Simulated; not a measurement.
# The refractive index n and extinction coefficient k of CsI

CsI (space group Pm3̄m, No. 221), a = 4.567 Å. The response was computed with PBE, for independent particles, on a mesh of 8 × 8 × 8 k-points with the bands interpolated in between, with Gaussian lines of 0.17 eV full width. The curves follow from the dielectric function.

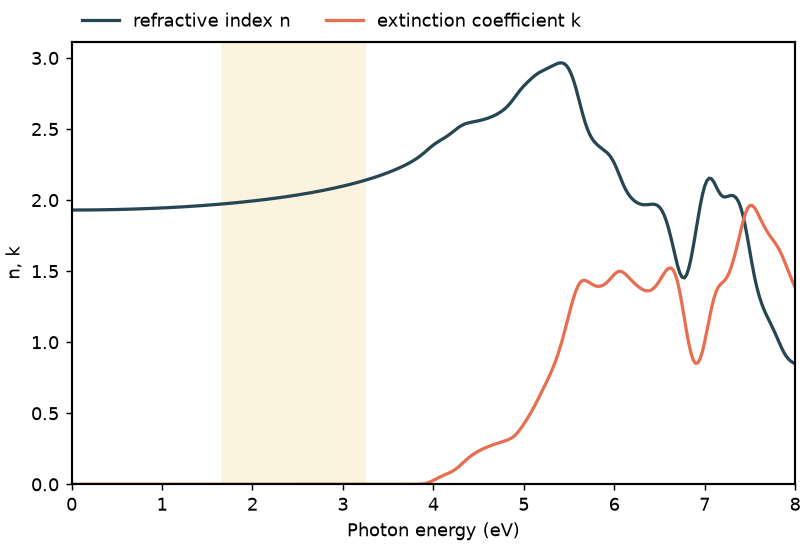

Far below the gap n is 1.93, and at 3 eV it has grown to 2.10. The smallest vertical gap is 3.97 eV. n is largest at 5.4 eV, with 2.97. k, which sets how fast the wave dies away, is largest at 7.5 eV (1.96). Visible light is shaded. All of it lies below the calculated gap, so a perfect crystal would be colourless at this level.

Excitons, which would raise the index near the gap, are left out. Local fields are left out too. Since PBE tends to underestimate gaps, a measured index is probably lower. Spin–orbit coupling, sizeable for I, isn't included.

Run time: 12 s on 4 threads of Arm Neoverse V1, shared host (SCF, optical response and bands, PBE, CsI, 2 atoms, k-mesh 5×5×5, cutoff 420 eV, dense mesh 8×8×8).
